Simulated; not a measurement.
# Migration path: V_O in LuAsO₄

An O vacancy in LuAsO₄ (I4₁/amd), in a supercell of 48 atoms with charge +2. A path for an O atom between two relaxed sites was found by the nudged elastic band method with seven images, the highest of which climbs to the saddle (PBEsol). Points are images; the line only guides the eye.

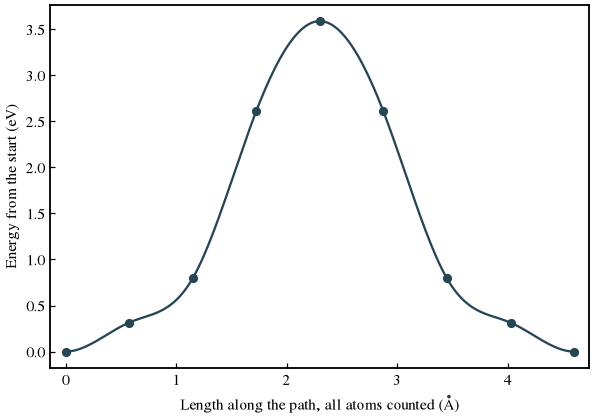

The barrier is 3.59 eV, the same both ways to within 0.01 eV. At the highest image the moving O atom is 2.08 Å from its nearest neighbour, a Lu atom, against 1.69 Å from an As atom at the start. With an assumed attempt frequency of 10¹³ per second, that means practically no hops at 800 K. No image-charge correction is applied; it largely cancels along a path at fixed charge. Whether LuAsO₄ takes this structure at room conditions isn't tested here.

Unless a measurement is named, the values are calculated.

The run (nudged elastic band, PBEsol, Lu8As8O31, 47 atoms, charge +2, k-mesh 1×1×1, cutoff 420 eV) took 5.4 min on 4 threads of Intel Xeon 6975P-C (Granite Rapids), shared host.
